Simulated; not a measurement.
## Formation energy and levels of the substitutional impurity O_C in SiC (P6_3mc)

Wanted: the transition levels of a substitutional impurity in SiC (P6_3mc), from a cell of 108 host atoms with 1 C taken out and 1 O put in.

Main program and level: unnamed code; place-levels on r2SCAN runs: charge-transition levels and formation energies with image-charge correction and potential alignment at the atomic sites; PAW set soft_1.

**What experiment says.**

“Charge spill-out and work function of few-layer graphene on SiC(0001)” (2018, arxiv:1806.04908) quotes from earlier work for SiC, 6H (bulk crystal, literature): band gap (indirect gap, experimental literature value) 3.03 eV [Literature value cited in passing in the theory part; temperature and measurement method …].

This is a report of a sequence of runs, with most program output left out.

## Step 1: Set-up

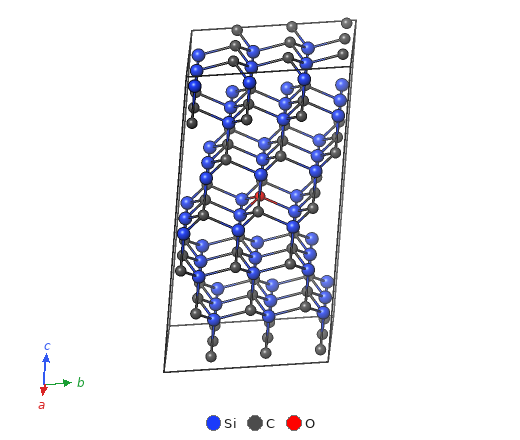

Start, viewed slightly off an axis; silicon blue, carbon dark grey, oxygen red. Bonds to atoms that aren't drawn are left out. Some periodic images of atoms are drawn too.

The cell holds 108 atoms: 54 Si, 53 C and 1 O. Cell: a = 9.236 Å, b = 9.236 Å, c = 15.108 Å, α = 90.0°, β = 90.0°, γ = 120.0°. It derives from SiC (space group P6_3mc). Nearest the centre at fractional (0.556, 0.444, 0.542): O59 at 0.00 Å, Si89 at 1.89 Å, Si53 at 1.89 Å, Si101 at 1.89 Å, Si51 at 1.89 Å, C23 at 3.08 Å, C47 at 3.08 Å, C11 at 3.08 Å.

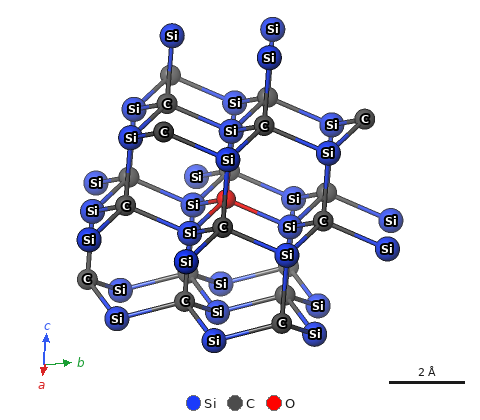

The atoms within 5 Å of the centre.

Known beforehand: the electronic dielectric constant, (7.09, 7.09, 7.35), and the static one, (10.43, 10.43, 10.95), computed on the host (DFPT, PBEsol, on the r2SCAN cell), and a cell off the functional's own equilibrium shifts the ionic part.

The cell's shortest repeat is 9.2 Å.

## Step 2: Charge states

Levels follow from differences of total energies between charge states, each relaxed by itself.

Each atom starts 0.05 Å or so off its site in a random direction: a symmetric start keeps its symmetry, and would miss off-centre moves and Jahn–Teller distortions. Forces are taken at one point at (¼, ¼, ¼). The cell holds 1 electron more than the neutral one, with a uniform background that keeps it neutral on the whole. The electron count is odd, so at least one spin is unpaired; this run locks the moment at 1 μB.

The sampling was tested on the host first: at the k-points planned (1x1x1 shifted 0.25 0.25 0.25) its energy lies -0.041 eV an atom from the dense-mesh value, a large miss, so this sampling is coarse for the host.

One state's input; the others differ in charge, spin, start and seed, and in occupations where the table says so.

File qm1_M1.relax/input.yaml:

```yaml
crystal:
  lattice:
    - [3.07866498, 0.0, 0.0]
    - [-1.53933249, 2.66620208, 0.0]
    - [0.0, 0.0, 15.1078644]
  atoms:
    - { symbol: Si, position: [0.33333333, 0.66666667, 0.8329854] }
    - { symbol: Si, position: [0.66666667, 0.33333333, 0.3329854] }
    - { symbol: Si, position: [0.66666667, 0.33333333, 0.66650102] }
    - { symbol: Si, position: [0.33333333, 0.66666667, 0.16650102] }
    - { symbol: Si, position: [0.0, 0.0, 0.49972248] }
    - { symbol: Si, position: [0.0, 0.0, 0.99972248] }
    - { symbol: C, position: [0.0, 0.0, 0.87436694] }
    - { symbol: C, position: [0.0, 0.0, 0.37436694] }
    - { symbol: C, position: [0.33333333, 0.66666667, 0.70799668] }
    - { symbol: C, position: [0.66666667, 0.33333333, 0.20799668] }
    - { symbol: C, position: [0.66666667, 0.33333333, 0.54152848] }
    - { symbol: C, position: [0.33333333, 0.66666667, 0.04152848] }
  supercell: [3, 3, 1]
  defects: [{ substitution: { at: 58, symbol: O } }]
total_charge: -1
basis:
  ecutwfc: 500
  xc_grid: 2
hamiltonian:
  xc: r2scan
  pseudopotentials: { kind: paw, paw: { folder: soft_1 } }
kpoints:
  mp_grid: { grid: [1, 1, 1], shift: [0.25, 0.25, 0.25] }
magnetization:
  spin_polarized: true
  initial_magnetization: 1
  spin_locking: { lock_magnetization: hard }
scf:
  occupations: { method: fixed }
  max_iter: 80
output:
  forces: true
  charged_corrections:
    epsilon: [7.09, 7.09, 7.35]
    static_epsilon: [10.43, 10.43, 10.95]
relax:
  f_tol: 0.02
  max_steps: 80
  random_displacement: { amplitude: 0.05, seed: 8008 }
checkpoint:
  write: "../qm1_M1.relax.run"
  compress: false
  write_wavefunctions: true
  write_every: 100000
```

Run with:

```sh
dft run input.yaml --threads 4 --pin off --max-ram 15073MiB --backend cpu --events-out ev --progress --plain --runs-dir out
```

Defect states can disperse in a cell of this size, so the energy is taken again at a 2×2×2 shifted mesh, on the relaxed structure.

The run of this state that the levels use, under r2SCAN:

File qm1_M1.point/input.yaml:

```yaml
crystal:
  checkpoint: "../qm1_M1.relax.run"
  host: checkpoint
total_charge: -1
basis:
  ecutwfc: 500
  xc_grid: 2
hamiltonian:
  xc: r2scan
  pseudopotentials: { kind: paw, paw: { folder: soft_1 } }
kpoints:
  mp_grid: { grid: [2, 2, 2], shift: [0.5, 0.5, 0.5] }
magnetization:
  spin_polarized: true
  initial_magnetization: 1
  spin_locking: { lock_magnetization: hard }
scf:
  occupations: { method: fermi_dirac, width: 0.01 }
  max_iter: 80
output:
  forces: true
  eigenvalues: true
  charged_corrections:
    epsilon: [7.09, 7.09, 7.35]
    static_epsilon: [10.43, 10.43, 10.95]
    defect_position: [0.555556, 0.444444, 0.541528]
  eigenstates: { localisation: true }
  populations: true
  efg: {}
  band_densities: [{ bands: [v1, v1] }, { bands: [c1, c1] }]
  write_density: true
  write_potential: true
  volumetric_format: npy
checkpoint:
  read: "../qm1_M1.relax.run"
  write: "../qm1_M1.point.run"
  compress: false
  write_wavefunctions: false
  write_every: 100000
```

Relaxations under r2SCAN at one point at (¼, ¼, ¼); times on 4 threads of Intel Xeon Platinum 8488C (Sapphire Rapids), shared host:

```tsv
charge	moment (μB)	occupations	outcome	steps	largest displacement against the far atoms (Å)	time
−1	1	fixed	converged	9	0.32	4.6 min
0	0	fixed	converged	12	0.33	2.6 min
+1	1	fixed	converged	9	0.32	4.9 min
+2	0	fixed	converged	8	0.14	1.8 min
0	2	fixed	converged	8	0.30	3.9 min
```

Single points under r2SCAN at a 2×2×2 shifted mesh; times on 4 threads of Intel Xeon Platinum 8488C (Sapphire Rapids), shared host:

```tsv
charge	moment (μB)	occupations	outcome	time
−1	1	fermi-dirac	converged	3.7 min
0	0	fermi-dirac	converged	80 s
+1	1	fermi-dirac	converged	3.4 min
+2	0	fermi-dirac	converged	82 s
0	2	fermi-dirac	converged	4.7 min
```

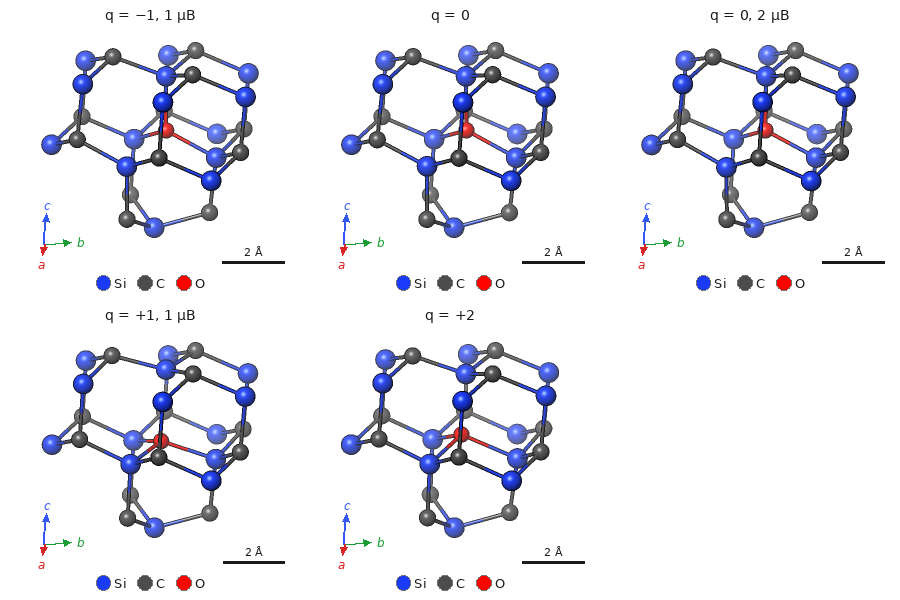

The structures near the centre after relaxation with r2SCAN, by charge.

Distances (Å) from O59 to the nearest atoms after relaxation with r2SCAN:

```tsv
charge	moment (μB)	1.	2.	3.	4.	5.	6.
−1	1	Si 1.86	Si 1.86	Si 1.90	Si 2.48	C 2.83	C 2.83
0	0	Si 1.85	Si 1.86	Si 1.90	Si 2.48	C 2.82	C 2.82
0	2	Si 1.88	Si 1.88	Si 1.89	Si 2.47	C 2.86	C 2.86
+1	1	Si 1.89	Si 1.90	Si 1.91	Si 2.44	C 2.91	C 2.91
+2	0	Si 1.99	Si 1.99	Si 1.99	Si 2.05	C 3.05	C 3.06
```

## Step 3: Levels against the band edges, r2SCAN

A charged cell interacts with its images and the background, and its potential has another zero than the host's. place-levels removes the first by a point-charge model, screened by the static dielectric constant since the ions have relaxed around the charge, and the second by comparing potentials at atoms far from the defect.

The host is a run of the defect-free crystal in the same cutoffs, grids and k-points, so that basis and sampling errors cancel in part in the differences. The host is run in a cell of 12 atoms on a matching mesh. Its band edges are searched through the zone by a band path, so the gap is smaller than, or equal to, that on the mesh. Chemical potentials are energies per atom of C (diamond) and O (O2 molecule), run with the same functional and cutoff. Carbon is taken as diamond, which semilocal functionals can put about 0.1 eV an atom over graphite.

File levels.point.yaml:

```yaml
host:
  run: host.point.run
states: [qm1_M1.point.run, q0.point.run, qp1_M1.point.run, qp2.point.run, q0_M2.point.run]
geometry_from:
  qm1_M1.point.run: qm1_M1.relax.run
  q0.point.run: q0.relax.run
  qp1_M1.point.run: qp1_M1.relax.run
  qp2.point.run: qp2.relax.run
  q0_M2.point.run: q0_M2.relax.run
  host.point.run: host.relax.run
chemical_potentials:
  C:
    energy: -251.553391
    dataset: "<sha256 of the dataset>"
  O:
    energy: -565.989614
    dataset: <sha256 of the dataset>
epsilon: [7.09, 7.09, 7.35]
static_epsilon: [10.43, 10.43, 10.95]
vertical:
  - { from: qm1_M1.point.run, to: qm1_M1.point_neutral.run }
  - { from: qp1_M1.point.run, to: qp1_M1.point_neutral.run }
  - { from: qp2.point.run, to: qp2.point_neutral.run }
```

Run with:

```sh
dft place-levels levels.point.yaml -- --threads 4 --pin off --max-ram 15073MiB
```

Wall time 0.55 s (4 threads of Intel Xeon Platinum 8488C (Sapphire Rapids), shared host).

Levels between the charges placed, in eV above the valence top:

```tsv
	gap (eV)	(+2/+1)	(+1/0)	(0/−1)
r2SCAN	2.37	1.58	2.06	2.41
```

Corrections by state:

```tsv
charge	moment (μB)	image terms and alignment (eV)	band filling (eV)	ε used	over the lowest of its charge, as the program ranks them, band filling apart (eV)
+2	0.0	0.634	-	principal values (10.43, 10.43, 10.95)	0.000
+1	1.0	0.173	-	principal values (10.43, 10.43, 10.95)	0.000
0	0.0	0.000	-	-	0.000
−1	1.0	0.044	-0.349	principal values (10.43, 10.43, 10.95)	0.000
0	2.0	0.000	-	-	0.410
```

The charged structures listed were also run neutral, and place-levels reads from each pair, by the potential or the spins, how wide the charge is by which they differ; that can be the carrier of either run.

```tsv
charge	rms radius (Å)	spread where it is widest against the cell (Å)	wide from (Å)	reading
+2	3.6	2.04	1.39	wide
+1	3.6	1.79	1.39	wide
−1	6.7	3.27	1.39	wide
```

The neutral runs of these pairs need not share the spin of the lowest neutral state, and very wide values only mean spread over the cell.

From the program's caveats on the states, each cut to its opening words:

- charge +2: it parts from the run at its places by a charge that spreads by about 2 Å along one vector (1.4 Å or more is wide), by its potential at epsilon [7.09, 7.09, [...]
- charge +1 (1 μB): it parts from the run at its places by a charge that spreads by about 1.8 Å along one vector (1.4 Å or more is wide), by the spins about the atoms, where the [...]
- charge +1 (1 μB), −1 (1 μB), 0 (2 μB): flagged: stability check not made
- charge −1 (1 μB): it parts from the run at its places by a charge that spreads by about 3.3 Å along one vector (1.4 Å or more is wide), by its potential at epsilon [7.09, 7.09, [...]
- charge −1 (1 μB): a band-filling correction moves a carrier to the host's band edge, which changes its energy by -0.349 eV
- charge −1 (1 μB): its alignment with the host at atomic sites is doubtful: the mean over the far sites moves by -0.1131 eV from their farther parts to their nearer, more than [...]
- charge −1 (1 μB): the host's ions (past the first shell or, of a walk that freed a part, those that it held) aren't shown at rest: they stand up to 0.047 Å off their sites, 0.24 [...]
- charge −1 (1 μB): its sublattices stand up to 0.0082 Å off the host's, which by the two runs' forces adds about +0.02 eV to its energy against the host's, and moves the band [...]
- charge −1 (1 μB): its moments are held at its close (magnetization.spin_locking), by a field of 0.023 eV a Bohr magneton, and its energy and levels are of the state that this [...]
- charge 0 (2 μB): its alignment with the host at atomic sites is doubtful: the mean over the far sites moves by -0.0677 eV from their farther parts to their nearer, more than [...]
- charge 0 (2 μB): its moments are held at its close (magnetization.spin_locking), by a field of 0.211 eV a Bohr magneton, and its energy and levels are of the state that this [...]

The host's formation energy from the elements is -0.356 eV per atom; it sets how far the chemical potentials can move.

Limit set by the element alone; other compounds of these elements are not counted. Chemical potentials from the elements' reference states: C 0.00 eV, Si -0.71 eV, O 0.00 eV. Formation energy by charge state (C-rich; gap 2.37 eV):

```tsv
charge	at valence top (eV)	at conduction bottom (eV)	correction included (eV)
+2	-3.20	1.54	0.63
+1	-1.61	0.75	0.17
0	0.45	0.45	0.00
−1	2.86	0.49	-0.31
```

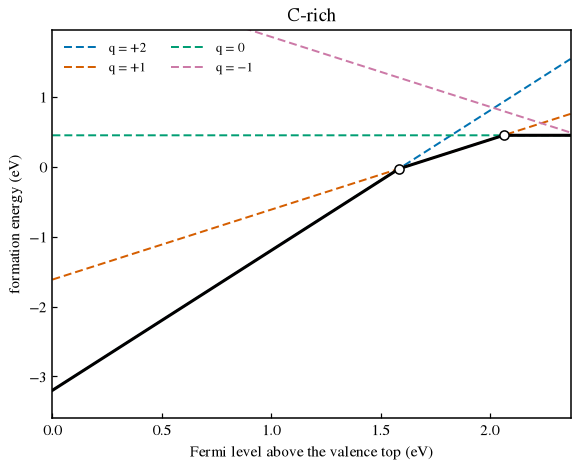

Formation energy against Fermi level; the thick line follows the lowest charge state and circles mark the transition levels.

Limit set by the element alone; other compounds of these elements are not counted. Chemical potentials from the elements' reference states: Si 0.00 eV, C -0.71 eV, O 0.00 eV. Formation energies (Si-rich), with the Fermi level at the valence top and at the conduction bottom (gap 2.37 eV):

```tsv
charge	at valence top (eV)	at conduction bottom (eV)	correction included (eV)
+2	-3.91	0.83	0.63
+1	-2.33	0.04	0.17
0	-0.26	-0.26	0.00
−1	2.14	-0.23	-0.31
```

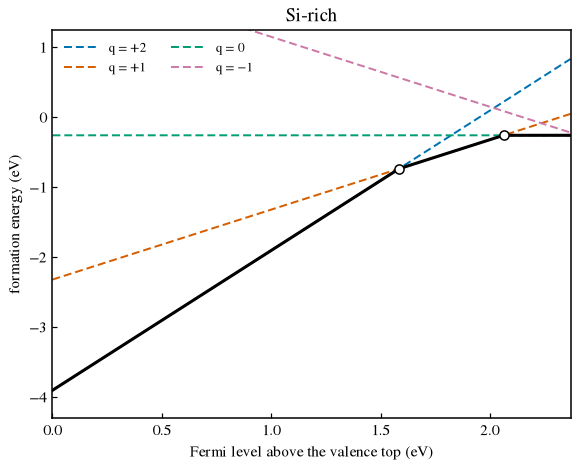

Formation energy against Fermi level; the thick line follows the lowest charge state and circles mark the transition levels.

## Step 4: The same at the relaxations' own k-points

The relaxations' own energies give the levels at their sampling, for comparison.

File levels.relax_mesh.yaml:

```yaml
host:
  run: host.relax.run
states: [qm1_M1.relax.run, q0.relax.run, qp1_M1.relax.run, qp2.relax.run, q0_M2.relax.run]
chemical_potentials:
  C:
    energy: -251.553391
    dataset: "<sha256 of the dataset>"
  O:
    energy: -565.989614
    dataset: <sha256 of the dataset>
```

Run with:

```sh
dft place-levels levels.relax_mesh.yaml -- --threads 4 --pin off --max-ram 15073MiB
```

Elapsed: 0.17 s, on 4 threads.

Levels between neighbouring charges, in eV above the valence top:

```tsv
	gap (eV)	(+2/+1)	(+1/0)	(0/−1)
one point at (¼, ¼, ¼)	2.38	1.65	2.12	2.42
a 2×2×2 shifted mesh	2.37	1.58	2.06	2.41
```

Going from one point at (¼, ¼, ¼) to a 2×2×2 shifted mesh moves the levels that carry no band-filling term by up to 0.06 eV and formation energies against the elements by up to 0.20 eV; band-filling terms, which differ between samplings, are in these energies.

## Step 5: Summary of results

- gap of the host: 2.37 eV (r2SCAN)
- level (plus 2/plus 1): 1.58 eV above the valence top
- level (plus 1/0): 2.06 eV above the valence top
- level (0/minus 1): 2.41 eV above the valence top, past the conduction bottom (2.76 eV above the valence top without the band-filling term)
- lowest of the charges placed, just above the valence top (0.02 eV): +2
- lowest of the charges placed, just below the conduction bottom (0.02 eV): 0
- lowest formation energy at mid-gap of the charges run, C-rich: -0.83 eV
- lowest formation energy at mid-gap of the charges run, Si-rich: -1.54 eV

**Reading.** Of the charges placed (−1, 0, +1 and +2), the lowest changes at 1.58 eV (+2/+1) and 2.06 eV (+1/0) above the valence top, in a gap of 2.37 eV. Charges above +2 were not placed, so these runs say nothing of levels that involve them. States placed: +2 at 0 μB; +1 at 1 μB; 0 at 0 μB and 2 μB; −1 at 1 μB. Other spin states or structures, where not listed, weren't placed. The program finds carriers beyond a band edge of the host and adds a band-filling term at charge −1 (-0.35 eV); steps to such a charge show no bound level, and a defect level inside a band would be read the same way. O is taken at its element; compounds, which aren't counted here, bound the chemical potentials and would shift these formation energies. The lowest formation energy (Si-rich) is negative across the gap, so the defect would form by itself: these chemical potentials lie beyond what competing compounds allow, or the host is unstable against it. Going from one point at (¼, ¼, ¼) to a 2×2×2 shifted mesh moves the levels that carry no band-filling term by up to 0.06 eV and formation energies against the elements by up to 0.20 eV; band-filling terms, which differ between samplings, are in these energies. The program doubts the alignment of potentials for at least one state, a sign that the cell is small. Keep in mind: r2SCAN makes the gap too small and tends to spread out bound carriers; where a gas molecule sets a chemical potential or the host's formation energy, its binding is uncorrected; force components of up to 0.25 eV/Å remain in a run at the final settings.

Computed beside measured:

| quantity | measured | r2SCAN |
| --- | --- | --- |
| band gap (least gap of the host) (eV) | 3.03 | 2.37 (-0.66 eV) |

Measured values from arxiv:1806.04908 (2018).

**Verdict.** The band gap is off by -0.66 eV: a clear miss. Local and semilocal functionals usually give gaps below the measured ones. Zero-point and thermal motion shift the measured gap.

[Logs are printed without paths, hosts, clocks, repeated set-up lines and the standing remarks that a program may print on its own settings, such as how far it seeks lower states.]

[Hosts, paths, dates, database ids (printed as entryN), source tags and the programs' standing remarks are cut or masked in the printed files.]

[Where a table of states has a column of steps, it counts the stored structures, which are thinned; the runs took as many ionic steps or more.]

[A defect's name tells the site on which it was built; relaxed atoms can leave that site.]

[For some hosts the program warned that the k-mesh of the response run may be too coarse for force constants and the static dielectric constant; such warnings are not shown here.]
